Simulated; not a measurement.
**V_Ce (−1) in a 81-atom cell of CeO2 (Fm-3m)**

Wanted: the geometry of V_Ce at charge −1 in CeO2 (Fm-3m), and the states that it brings. We take a cell of 81 host atoms with 1 Ce taken out.

Calculated with an electronic-structure code; plane-wave PAW DFT, PBEsol+U (5 eV); relaxation and single points of a defect supercell at fixed charge in a uniform background.

In doubt: a part-filled 4f shell, where there is one, can sit in one of many states, so energies may not be the lowest and differences between runs may mislead; derivatives with an open 4f shell can jump between states, which bears on forces and vibrations.

### Step 1. Set-up

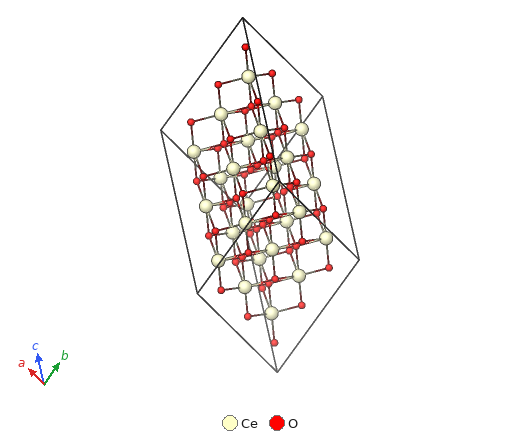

The cell as given, from a free direction (cerium light yellow, oxygen red).

The cell holds 80 atoms: 26 Ce and 54 O. Its edges and angles: a = 11.485 Å, b = 11.485 Å, c = 11.485 Å, α = 60.0°, β = 60.0°, γ = 60.0°. It derives from CeO2 (space group Fm-3m). Nearest the centre at fractional (0.667, 0.333, 0.667): O60 at 2.34 Å, O33 at 2.34 Å, O36 at 2.34 Å, O44 at 2.34 Å, O68 at 2.34 Å, O42 at 2.34 Å, O70 at 2.34 Å, O62 at 2.34 Å. The cell carries charge −1.

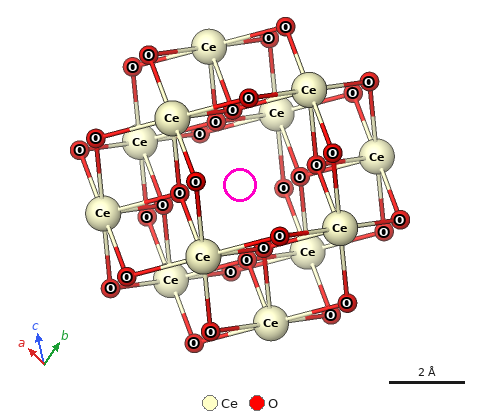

The atoms within 5 Å of the centre. A ring marks the centre wherever it is empty.

Structure file:

```xyz
80
Lattice="0.0000 8.1214 8.1214 8.1214 0.0000 8.1214 8.1214 8.1214 0.0000" Properties=species:S:1:pos:R:3 pbc="T T T"
Ce    0.0000    0.0000    0.0000
O     1.3536    1.3536    1.3536
O     4.0607    4.0607    4.0607
Ce    2.7071    2.7071    0.0000
O     4.0607    4.0607    1.3536
O     6.7678    6.7678    4.0607
Ce    5.4143    5.4143    0.0000
O     6.7678    6.7678    1.3536
O     9.4750    9.4750    4.0607
Ce    2.7071    0.0000    2.7071
O     4.0607    1.3536    4.0607
O     6.7678    4.0607    6.7678
Ce    5.4143    2.7071    2.7071
O     6.7678    4.0607    4.0607
O     9.4750    6.7678    6.7678
Ce    8.1214    5.4143    2.7071
O     9.4750    6.7678    4.0607
O    12.1821    9.4750    6.7678
Ce    5.4143    0.0000    5.4143
O     6.7678    1.3536    6.7678
O     9.4750    4.0607    9.4750
Ce    8.1214    2.7071    5.4143
O     9.4750    4.0607    6.7678
O    12.1821    6.7678    9.4750
Ce   10.8286    5.4143    5.4143
O    12.1821    6.7678    6.7678
O    14.8893    9.4750    9.4750
Ce    0.0000    2.7071    2.7071
O     1.3536    4.0607    4.0607
O     4.0607    6.7678    6.7678
Ce    2.7071    5.4143    2.7071
O     4.0607    6.7678    4.0607
O     6.7678    9.4750    6.7678
Ce    5.4143    8.1214    2.7071
O     6.7678    9.4750    4.0607
O     9.4750   12.1821    6.7678
Ce    2.7071    2.7071    5.4143
O     4.0607    4.0607    6.7678
O     6.7678    6.7678    9.4750
Ce    5.4143    5.4143    5.4143
O     6.7678    6.7678    6.7678
O     9.4750    9.4750    9.4750
Ce    8.1214    8.1214    5.4143
O     9.4750    9.4750    6.7678
O    12.1821   12.1821    9.4750
Ce    5.4143    2.7071    8.1214
O     6.7678    4.0607    9.4750
O     9.4750    6.7678   12.1821
Ce    8.1214    5.4143    8.1214
O     9.4750    6.7678    9.4750
O    12.1821    9.4750   12.1821
Ce   10.8286    8.1214    8.1214
O    12.1821    9.4750    9.4750
O    14.8893   12.1821   12.1821
Ce    0.0000    5.4143    5.4143
O     1.3536    6.7678    6.7678
O     4.0607    9.4750    9.4750
Ce    2.7071    8.1214    5.4143
O     4.0607    9.4750    6.7678
O     6.7678   12.1821    9.4750
Ce    5.4143   10.8286    5.4143
O     6.7678   12.1821    6.7678
O     9.4750   14.8893    9.4750
Ce    2.7071    5.4143    8.1214
O     4.0607    6.7678    9.4750
O     6.7678    9.4750   12.1821
Ce    5.4143    8.1214    8.1214
O     6.7678    9.4750    9.4750
O     9.4750   12.1821   12.1821
O     9.4750   12.1821    9.4750
O    12.1821   14.8893   12.1821
Ce    5.4143    5.4143   10.8286
O     6.7678    6.7678   12.1821
O     9.4750    9.4750   14.8893
Ce    8.1214    8.1214   10.8286
O     9.4750    9.4750   12.1821
O    12.1821   12.1821   14.8893
Ce   10.8286   10.8286   10.8286
O    12.1821   12.1821   12.1821
O    14.8893   14.8893   14.8893
```

Known beforehand: the electronic dielectric constant, 6.59, and the static one, 24.95, computed on the host (DFPT, PBEsol+U).

The cell's shortest repeat is 11.5 Å.

Spin is on, and the cell's moment is fixed at 1 μB.

### Step 2. Relaxing the atoms, PBEsol+U (5 eV)

Each atom starts 0.05 Å or so off its site in a random direction: a symmetric start keeps its symmetry, and would miss off-centre moves and Jahn–Teller distortions. Forces are taken at the zone centre alone. The cell holds 1 electron more than the neutral one, with a uniform background that keeps it neutral on the whole. The electron count is odd, so at least one spin is unpaired; this run locks the moment at 1 μB.

The input, qm1_M1.relax/input.yaml:

```yaml
crystal:
  lattice:
    - [0.0, 2.70713888, 2.70713888]
    - [2.70713888, 0.0, 2.70713888]
    - [2.70713888, 2.70713888, 0.0]
  atoms:
    - { symbol: Ce, position: [0.0, 0.0, 0.0] }
    - { symbol: O, position: [0.25, 0.25, 0.25] }
    - { symbol: O, position: [0.75, 0.75, 0.75] }
  supercell: [3, 3, 3]
  defects: [{ vacancy: 69 }]
total_charge: -1
basis:
  ecutwfc: 420
  xc_grid: 2
hamiltonian:
  xc: pbesol
  hubbard:
    sites: [{ species: Ce, l: f, u_eff: 5.0 }]
    projectors: ortho-atomic
  pseudopotentials: { kind: paw, paw: { folder: soft_1 }, xc_functional: pbe }
kpoints:
  mp_grid: { grid: [1, 1, 1] }
magnetization:
  spin_polarized: true
  initial_magnetization: 1
  spin_locking: { lock_magnetization: hard }
scf:
  occupations: { method: fixed }
  max_iter: 80
output:
  forces: true
  charged_corrections:
    epsilon: 6.59
    static_epsilon: 24.95
    defect_position: [0.666667, 0.333333, 0.666667]
relax:
  f_tol: 0.02
  max_steps: 60
  random_displacement: { amplitude: 0.05, seed: 280 }
checkpoint:
  write: "../qm1_M1.relax.run"
  compress: false
  write_wavefunctions: true
  write_every: 100000
```

The run is started by

```console
$ dft run input.yaml --threads 4 --pin off --max-ram 17899MiB --backend cpu --events-out ev --progress --plain --runs-dir out
```

Numbers of over 12 decimals in the logs are rounded to 6 here.

What it wrote:

```text
[... repeated set-up lines and file paths are left out, and long positions are rounded to six places ...]
Engine: dft, aarch64-unknown-linux-gnu
Pseudopotentials: kind: paw
Pseudopotential: Ce, paw, valence charge 12, recommended cutoff 420 eV (normal), soft_1/Ce.paw
Pseudopotential: O, paw, valence charge 6, recommended cutoff 420 eV (normal), soft_1/O.paw
Functional definition: PBEsol
  exchange = pbesol_x
  correlation = pbesol_c
Crystal: 80 atoms, lattice volume = 1071.335 Å³
Basis set: ecut = 420 eV, 20875 PW (Γ), exchange–correlation on 160×160×160 points (8 copies of the dense FFT grid, shifted against one another)
Bands: 399, of which v1, the nominal top of the filled ones, is band 319 counted from 1 (318 counted from 0)
Symmetry: 1 space group operations
k-points: 1
Non-local potential: Ce, projectors of the file, l = 0: 3, l = 1: 2, l = 2: 2, l = 3: 3
Non-local potential: O, projectors of the file, l = 0: 2, l = 1: 2, l = 2: 1
PAW form: soft (Blöchl's): semilocal exchange-correlation on the pseudo side does not see the compensation charge
PAW frozen core: Ce, regenerated for the run's functional, and the local potential with it (the file was generated under x = pbe(κ = 0.804, μ = 0.219515), c = pbe(β = 0.066725))
PAW frozen core: O, regenerated for the run's functional, and the local potential with it (the file was generated under x = pbe(κ = 0.804, μ = 0.219515), c = pbe(β = 0.066725))
PAW one-centre angular grid: Ce, 590 points (default); XC on 64 Gauss nodes
PAW one-centre angular grid: O, 110 points (default); XC on 64 Gauss nodes
Initial density: superposition of atomic densities (chi_scale 0.1, normalization cell, long waves kept (reshape's long-wave potential 0.38 eV rms))
Starting moments: Σ|m| = 1 μB on 80 of 80 sites
Initial wavefunctions: pseudopotential atomic-orbital guess
Functional: x = pbesol(κ = 0.804, μ = 0.123457), c = pbesol(β = 0.046)
SCF iter   1: F=—  HF=-198975.291340 eV  |F-HF|=—  |Δ(HF+E_count)|=         —  Δρ=4.41e-2 (↑4.12e-2 ↓4.41e-2)  dr2=7.89e1  dr2_m=1.53e-1  M=1.000 μB ∫|m|=1.060 μB  β_m=0.30  ethr=3.10e-3  ⟨swp⟩=4.0  Hψ=2777  notcnv=0  defer=142
preconditioner: auto → Resta (q_TF=auto, 2.502 Å⁻¹)  ε∞=6.5  [insulator: Δε(μ)=0.104 eV  Ē_g=11.709 eV  n_scr=282 (ndim 8)  ℏωp=27.4 eV  f_vac=0.002  ε∞_Penn≈6.5]
spin=Collinear: Resta preconditioning applied to the charge; magnetization (m = ρ↑ − ρ↓) channel mixes plain (no charge-response kernel on spin).
SCF iter   2: F=—  HF=-198963.075485 eV  |F-HF|=—  |Δ(HF+E_count)|=    1.22e1  Δρ=2.79e-2 (↑2.61e-2 ↓2.79e-2)  dr2=2.74e1  dr2_m=1.49e-1  M=1.000 μB ∫|m|=1.098 μB  β_m=0.41  ethr=3.10e-3  ⟨swp⟩=4.0  Hψ=1454  notcnv=0  defer=148
SCF iter   3: F=—  HF=-198963.130298 eV  |F-HF|=—  |Δ(HF+E_count)|=   5.48e-2  Δρ=3.08e-2 (↑2.45e-2 ↓3.08e-2)  dr2=4.62e1  dr2_m=2.21e-1  M=1.000 μB ∫|m|=1.218 μB  β_m=0.37  ethr=3.10e-3  ⟨swp⟩=6.0  Hψ=1269  notcnv=0  defer=147
SCF iter   4: F=—  HF=-198959.742186 eV  |F-HF|=—  |Δ(HF+E_count)|=    3.39e0  Δρ=1.78e-2 (↑1.53e-2 ↓1.78e-2)  dr2=1.63e1  dr2_m=1.02e-1  M=1.000 μB ∫|m|=1.233 μB  β_m=0.43  ethr=3.10e-3  ⟨swp⟩=4.0  Hψ=1129  notcnv=0  defer=152
SCF iter   5: F=—  HF=-198960.235285 eV  |F-HF|=—  |Δ(HF+E_count)|=   4.93e-1  Δρ=1.94e-2 (↑1.60e-2 ↓1.94e-2)  dr2=1.72e1  dr2_m=1.94e-1  M=1.000 μB ∫|m|=1.335 μB  β_m=0.36  ethr=2.55e-3  ⟨swp⟩=3.0  Hψ=1089  notcnv=0  defer=156
SCF iter   6: F=—  HF=-198959.798886 eV  |F-HF|=—  |Δ(HF+E_count)|=   4.36e-1  Δρ=1.72e-2 (↑1.52e-2 ↓1.72e-2)  dr2=1.52e1  dr2_m=1.04e-1  M=1.000 μB ∫|m|=1.289 μB  β_m=0.31  ethr=2.55e-3  ⟨swp⟩=3.0  Hψ=841  notcnv=0  defer=155
SCF iter   7: F=—  HF=-198959.168776 eV  |F-HF|=—  |Δ(HF+E_count)|=   6.30e-1  Δρ=1.31e-2 (↑1.07e-2 ↓1.31e-2)  dr2=7.89e0  dr2_m=1.52e-1  M=1.000 μB ∫|m|=1.277 μB  β_m=0.33  ethr=2.39e-3  ⟨swp⟩=2.0  Hψ=772  notcnv=0  defer=155
SCF iter   8: F=—  HF=-198959.126605 eV  |F-HF|=—  |Δ(HF+E_count)|=   4.22e-2  Δρ=1.16e-2 (↑1.11e-2 ↓1.16e-2)  dr2=7.36e0  dr2_m=7.91e-2  M=1.000 μB ∫|m|=1.446 μB  β_m=0.27  ethr=1.24e-3  ⟨swp⟩=3.5  Hψ=794  notcnv=0  defer=156
SCF iter   9: F=—  HF=-198958.843486 eV  |F-HF|=—  |Δ(HF+E_count)|=   2.83e-1  Δρ=7.64e-3 (↑7.11e-3 ↓7.64e-3)  dr2=1.34e0  dr2_m=2.48e-1  M=1.000 μB ∫|m|=2.123 μB  β_m=0.36  ethr=1.15e-3  ⟨swp⟩=2.0  Hψ=660  notcnv=0  defer=156
SCF iter  10: F=—  HF=-198958.857357 eV  |F-HF|=—  |Δ(HF+E_count)|=   1.39e-2  Δρ=7.02e-3 (↑7.02e-3 ↓6.14e-3)  dr2=1.35e0  dr2_m=1.78e-1  M=1.000 μB ∫|m|=2.151 μB  β_m=0.34  ethr=2.11e-4  ⟨swp⟩=4.0  Hψ=983  notcnv=0  defer=157
SCF iter  11: F=—  HF=-198958.894104 eV  |F-HF|=—  |Δ(HF+E_count)|=   3.67e-2  Δρ=6.66e-3 (↑6.66e-3 ↓4.68e-3)  dr2=4.92e-1  dr2_m=2.25e-1  M=1.000 μB ∫|m|=2.509 μB  β_m=0.20  ethr=2.11e-4  ⟨swp⟩=3.5  Hψ=809  notcnv=0  defer=157
SCF iter  12: F=—  HF=-198958.954944 eV  |F-HF|=—  |Δ(HF+E_count)|=   6.08e-2  Δρ=5.70e-3 (↑5.70e-3 ↓4.52e-3)  dr2=4.48e-1  dr2_m=1.67e-1  M=1.000 μB ∫|m|=2.619 μB  β_m=0.20  ethr=7.72e-5  ⟨swp⟩=2.5  Hψ=862  notcnv=0  defer=157
SCF iter  13: F=—  HF=-198959.012869 eV  |F-HF|=—  |Δ(HF+E_count)|=   5.79e-2  Δρ=3.98e-3 (↑3.98e-3 ↓1.94e-3)  dr2=2.04e-1  dr2_m=5.71e-2  M=1.000 μB ∫|m|=2.802 μB  β_m=0.28  ethr=7.03e-5  ⟨swp⟩=4.0  Hψ=918  notcnv=0  defer=157
SCF iter  14: F=—  HF=-198959.032128 eV  |F-HF|=—  |Δ(HF+E_count)|=   1.93e-2  Δρ=2.68e-3 (↑2.68e-3 ↓1.50e-3)  dr2=1.02e-1  dr2_m=2.68e-2  M=1.000 μB ∫|m|=2.950 μB  β_m=0.38  ethr=3.20e-5  ⟨swp⟩=4.0  Hψ=1098  notcnv=0  defer=157
SCF iter  15: F=—  HF=-198959.031841 eV  |F-HF|=—  |Δ(HF+E_count)|=   2.87e-4  Δρ=2.19e-3 (↑2.19e-3 ↓9.92e-4)  dr2=5.71e-2  dr2_m=1.76e-2  M=1.000 μB ∫|m|=2.949 μB  β_m=0.59  ethr=1.60e-5  ⟨swp⟩=3.5  Hψ=833  notcnv=0  defer=157
SCF iter  16: F=—  HF=-198959.038108 eV  |F-HF|=—  |Δ(HF+E_count)|=   6.27e-3  Δρ=1.23e-3 (↑1.22e-3 ↓1.23e-3)  dr2=3.66e-2  dr2_m=8.54e-3  M=1.000 μB ∫|m|=3.014 μB  β_m=0.61  ethr=8.96e-6  ⟨swp⟩=4.5  Hψ=1173  notcnv=0  defer=157
SCF iter  17: F=—  HF=-198959.039269 eV  |F-HF|=—  |Δ(HF+E_count)|=   1.16e-3  Δρ=9.85e-4 (↑9.85e-4 ↓9.34e-4)  dr2=2.91e-2  dr2_m=3.00e-3  M=1.000 μB ∫|m|=3.042 μB  β_m=0.54  ethr=5.74e-6  ⟨swp⟩=4.0  Hψ=1187  notcnv=0  defer=157
SCF iter  18: F=—  HF=-198959.038858 eV  |F-HF|=—  |Δ(HF+E_count)|=   4.11e-4  Δρ=8.20e-4 (↑8.20e-4 ↓7.15e-4)  dr2=1.21e-2  dr2_m=3.64e-3  M=1.000 μB ∫|m|=3.064 μB  β_m=0.64  ethr=4.57e-6  ⟨swp⟩=3.5  Hψ=871  notcnv=0  defer=157
SCF iter  19: F=—  HF=-198959.041582 eV  |F-HF|=—  |Δ(HF+E_count)|=   2.72e-3  Δρ=1.39e-3 (↑1.10e-3 ↓1.39e-3)  dr2=6.37e-2  dr2_m=5.17e-3  M=1.000 μB ∫|m|=3.076 μB  β_m=0.36  ethr=1.91e-6  ⟨swp⟩=4.0  Hψ=1182  notcnv=0  defer=157  recentre
[...]
relax step   8: F+E_penalty+E_count = -198961.05142756 eV  Δ(F+E_penalty+E_count) = +2.811e-3 eV  max|allowed force component| = 1.175e-1 eV/Å  Δτ_max = 0.0219 Å  (18 SCF iters, dr2 threshold 7.50e-7 eV, rejected (line search))
relax step   9: F+E_penalty+E_count = -198961.05609178 eV  Δ(F+E_penalty+E_count) = -1.853e-3 eV  max|allowed force component| = 2.139e-2 eV/Å  Δτ_max = 0.0106 Å  (20 SCF iters, accepted)
relax step  10: F+E_penalty+E_count = -198961.05681805 eV  Δ(F+E_penalty+E_count) = -7.263e-4 eV  max|allowed force component| = 3.030e-2 eV/Å  Δτ_max = 0.0080 Å  (20 SCF iters, accepted)
relax step  11: F+E_penalty+E_count = -198961.05676947 eV  Δ(F+E_penalty+E_count) = +4.858e-5 eV  max|allowed force component| = 8.423e-2 eV/Å  Δτ_max = 0.0368 Å  (21 SCF iters, rejected (line search))
relax step  12: F+E_penalty+E_count = -198961.05870731 eV  Δ(F+E_penalty+E_count) = -1.889e-3 eV  max|allowed force component| = 3.282e-2 eV/Å  Δτ_max = 0.0146 Å  (23 SCF iters, accepted)
relax step  13: F+E_penalty+E_count = -198961.06010967 eV  Δ(F+E_penalty+E_count) = -1.402e-3 eV  max|allowed force component| = 3.788e-2 eV/Å  Δτ_max = 0.0183 Å  (18 SCF iters, dr2 threshold 1.08e-6 eV, accepted)
relax step  14: F+E_penalty+E_count = -198961.05915350 eV  Δ(F+E_penalty+E_count) = +9.562e-4 eV  max|allowed force component| = 6.618e-2 eV/Å  Δτ_max = 0.0149 Å  (17 SCF iters, dr2 threshold 1.44e-6 eV, rejected (line search))
relax step  15: F+E_penalty+E_count = -198961.06075211 eV  Δ(F+E_penalty+E_count) = -6.424e-4 eV  max|allowed force component| = 3.353e-2 eV/Å  Δτ_max = 0.0073 Å  (20 SCF iters, accepted)
relax step  16: F+E_penalty+E_count = -198961.06118384 eV  Δ(F+E_penalty+E_count) = -4.317e-4 eV  max|allowed force component| = 8.590e-3 eV/Å  Δτ_max = 0.0041 Å  (17 SCF iters, dr2 threshold 8.81e-7 eV, accepted)
iter 1 solved again at ethr=1.28e-11 eV; its pass at ethr=3.10e-3 eV (dr2=8.18e-8 eV) is discarded
SCF iter   1: F=—  HF=-198961.061184 eV  |F-HF|=—  |Δ(HF+E_count)|=         —  Δρ=2.05e-6 (↑7.90e-7 ↓2.05e-6)  dr2=8.12e-8  dr2_m=9.87e-9  M=1.000 μB ∫|m|=2.821 μB  β_m=0.30  ethr=1.28e-11  ⟨swp⟩=1.0  Hψ=1940  notcnv=0  defer=155
SCF iter   2: F=-198961.061184 eV  HF=-198961.061184 eV  |F-HF|=9.11e-9  |Δ(HF+E_count)|=   2.44e-9  Δρ=8.61e-7 (↑8.61e-7 ↓8.39e-7)  dr2=1.83e-8  dr2_m=2.40e-9  M=1.000 μB ∫|m|=2.821 μB  ethr=1.28e-11  ⟨swp⟩=4.0  Hψ=1910  notcnv=0
SCF 17 converged in 2 iterations: F = -198961.061184 eV  dr2 = 1.83e-8
relax step  17: F+E_penalty+E_count = -198961.06118389 eV  Δ(F+E_penalty+E_count) = -5.020e-8 eV  max|allowed force component| = 8.586e-3 eV/Å  Δτ_max = 0.0000 Å  (2 SCF iters, accepted)
NSCF: frozen V_eff on 1 k-points
the band table was solved once a step of the walk had ended and its energy, with any forces and stress, was formed, with the checks that follow a solve (3460 applications of the Hamiltonian). They found nothing against the state; [...]
SCF converged after 2 iterations
Magnetization: 1.0000 μB (319.0000 up, 318.0000 down)
Absolute magnetization: 2.8628 μB (∫|ρ↑−ρ↓|, with the PAW one-centre terms)
Spin contamination: 1.0024 ħ² per cell (⟨S²⟩ above its minimum at these occupations)
Per-site moments (μB) at R_I (Å): [(0.000546916, 0.950156), (0.00538626, 0.959954), (0.000927377, 0.964946), [... 77 left out ...]
Free energy (F): -198961.061184 eV
Harris-Foulkes:  -198961.061184 eV  (|F-HF|=9.11e-9)
Internal energy: -198961.061184 eV  (E = F + TS)
E sigma→0 (E₀):  -198961.061184 eV
Fermi energy:    10.488905 (↑ 10.434158, ↓ 10.488905) eV
--- Per-component energies (eV) ---
  E_band       = 178.816545
  E_kinetic    = 15472.271536
  E_local      = -26001.045117  (includes V_loc(G=0)·N_el)
  E_nonlocal   = 5161.877864
  E_hartree    = 9690.777740
  E_xc         = -7756.541098
  E_vxc        = -9554.784431  (∫ρ·V_xc dr)
  E_hubbard    = 46.137886  (on-site DFT+U / exact-exchange correction)
  E_vhub       = 42.058055  (the Hubbard potential's part of the band-sum identity)
  E_paw        = -150892.700514  (= ΣΔE_a)
  E_vpaw       = -4323.158335  (= ΣTr[D̂ρ^β])
  E_aug_tail   = 0.041363  (compensation charges beyond the density's cutoff)
  E_ewald      = -44689.658479
  E_core_change = 7.777637  (= ΣΔE_core)
  E_smearing   = -0.000000  (= −TS)
  E_closure    = 0.000000  (closes the sum)
  E_deformation_potential = -21.521344  (in the stress; not in F)
  Σ components = -198961.061184   (vs F -198961.061184, Δ=0.00e0)
--- Forces (eV/Å), atoms counted from 1 ---
  atom   1  Ce    -0.00318695     0.00146452     0.00409736
  atom   2  O     -0.00077470    -0.00100887     0.00103795
  [... 30 atoms left out ...]
  atom  33  O     -0.00014578     0.00426242     0.00179988
  [... 2 atoms left out ...]
  atom  36  O     -0.00348073    -0.00002330     0.00167512
  [... 5 atoms left out ...]
  atom  42  O     -0.00465141     0.00134296    -0.00104123
  [... 1 atom left out ...]
  atom  44  O     -0.00255294     0.00089736     0.00206705
  [... 15 atoms left out ...]
  atom  60  O      0.00298634    -0.00403014    -0.00375521
  [... 1 atom left out ...]
  atom  62  O      0.00261471    -0.00033673    -0.00356689
  [... 1 atom left out ...]
  atom  64  Ce     0.00215238     0.00178334     0.00669103
  [... 3 atoms left out ...]
  atom  68  O      0.00188147    -0.00372435    -0.00016415
  [... 1 atom left out ...]
  atom  70  O      0.00088810     0.00196542    -0.00008935
  [... 7 atoms left out ...]
  atom  78  Ce     0.00356859    -0.00277905     0.00741359
  [... 2 atoms left out ...]
  max |Σ_I F_I| component: 3.99e-5 eV/Å
--- Charged-cell corrections in eV (Makov–Payne, q = -1.000 e, ε = 24.950) ---
  F (periodic)     = -198961.061184  (uncorrected; the corrections below are reported, never added to it)
  E_corr1          = +0.081455  (monopole, q²α_M/2εL)
  F Makov-Payne    = -198960.979729  (F + E_corr1; no measured alignment; for a localised charge, not one spread in a band: unchecked)
  no potential alignment in this run, which stands beside a crystal: run the host's input off dft write-host-input, and read the two finished runs by dft place-levels (neither reads a slab, a wire or a sheet, whose cell leaves a vacuum)
--- Band table (eV) ---
  k-point 0 ↑: bands = ["-23.0905", "-22.9771", "-22.9593", "-22.9575", [... 391 left out ...] "13.0958", "13.0965", "13.1015", "13.1024"]
  k-point 0 ↓: bands = ["-23.0908", "-22.9777", "-22.9585", "-22.9584", [... 391 left out ...] "13.0932", "13.0943", "13.0964", "13.1005"]
Occupation matrices written to <dir>
--- The result so far, ahead of a search for a lower minimum behind the relaxation; the run's own can be another ---
--- Relaxed structure (17 steps of the walk, 12 accepted, 0 SCFs on fresh bases) ---
  F+E_penalty+E_count = -198961.06118389 eV   max|allowed force component| = 8.586e-3 eV/Å
  atoms:
    - { symbol: Ce, position: [0.000879, -0.000824, 0.000281] }
    - { symbol: O, position: [0.084109, 0.081111, 0.083270] }
    [... 30 atoms left out ...]
    - { symbol: O, position: [0.580686, 0.246612, 0.579503] }
    [... 2 atoms left out ...]
    - { symbol: O, position: [0.575842, 0.241577, 0.940641] }
    [... 5 atoms left out ...]
    - { symbol: O, position: [0.580775, 0.594366, 0.579543] }
    [... 1 atom left out ...]
    - { symbol: O, position: [0.401222, 0.421210, 0.755646] }
    [... 15 atoms left out ...]
    - { symbol: O, position: [0.928913, 0.246380, 0.579440] }
    [... 1 atom left out ...]
    - { symbol: O, position: [0.755612, 0.067243, 0.755457] }
    [... 1 atom left out ...]
    - { symbol: Ce, position: [0.664838, 0.330520, 0.000118] }
    [... 3 atoms left out ...]
    - { symbol: O, position: [0.757364, 0.422889, 0.395803] }
    [... 1 atom left out ...]
    - { symbol: O, position: [0.753643, 0.419258, 0.752986] }
    [... 7 atoms left out ...]
    - { symbol: Ce, position: [0.666986, 0.665027, 0.666504] }
    [... 82 atoms left out ...]
```

Elapsed: 16 min, on 4 threads of Arm Neoverse V2, shared host; peak memory 2.7 GiB.

(Part 1 of 2 ends here.)

[Logs are printed without paths, hosts, clocks, repeated set-up lines and the standing remarks that a program may print on its own settings, such as how far it seeks lower states.]

[Hosts, paths, dates, database ids (printed as entryN), source tags and the programs' standing remarks are cut or masked in the printed files.]

[A defect's name tells the site on which it was built; relaxed atoms can leave that site.]

[For some hosts the program warned that the k-mesh of the response run may be too coarse for force constants and the static dielectric constant; such warnings are not shown here.]
